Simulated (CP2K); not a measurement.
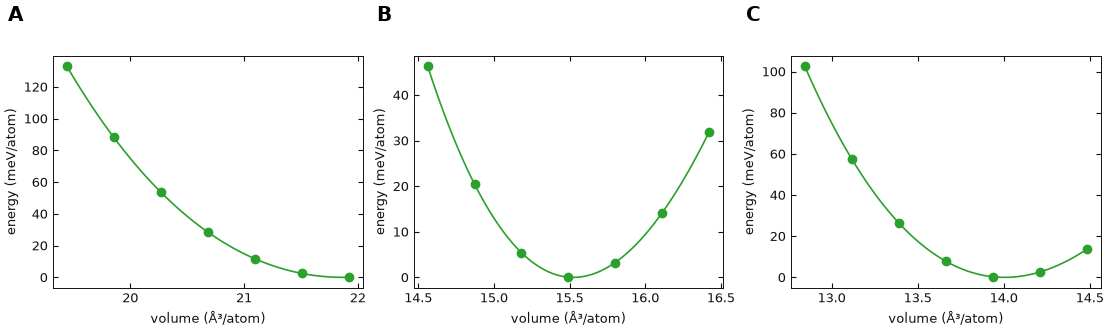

Each panel shows the energy against volume for one of these solids: MoPd, R-3m (No. 166); ReSe₂, P-1 (No. 2); RuRh, P-6m2 (No. 187).

Method: DFT in Gaussian orbitals with a plane-wave density, no spin polarisation; energies at scaled volumes of the given cell, shape and fractions fixed, counted from the fit's minimum, third-order Birch-Murnaghan fit (CP2K 2026.2). Level: PBE.

**Match the panels to the solids.**

A is ReSe₂ (energy from 0 meV/atom to 133 meV/atom, V0 21.87 Å³/atom, B0 127 GPa); B is MoPd (energy from 0.05 meV/atom to 46.35 meV/atom, V0 15.53 Å³/atom, B0 220 GPa); C is RuRh (energy from 0 meV/atom to 103 meV/atom, V0 14.01 Å³/atom, B0 287 GPa).

For MoPd, limits of the calculation: shape and atomic fractions are frozen while scaling, which makes layered, chain and framework solids too stiff.

For ReSe₂, limits of the calculation: the fit and the printed pressures don't fully agree, or the minimum lies near the end of the range; shape and atomic fractions are frozen while scaling, which makes layered, chain and framework solids too stiff.

For RuRh, limits of the calculation: shape and atomic fractions are frozen while scaling, which makes layered, chain and framework solids too stiff.

Timing: 3 timed runs behind this (PBE equation of state; inputs of 2 to 12 atoms) took 5.4 to 30 min of wall time each, on 1 to 8 threads of various AMD EPYC, Arm Neoverse and Intel Xeon processors. The hosts were shared, so the times are rough.
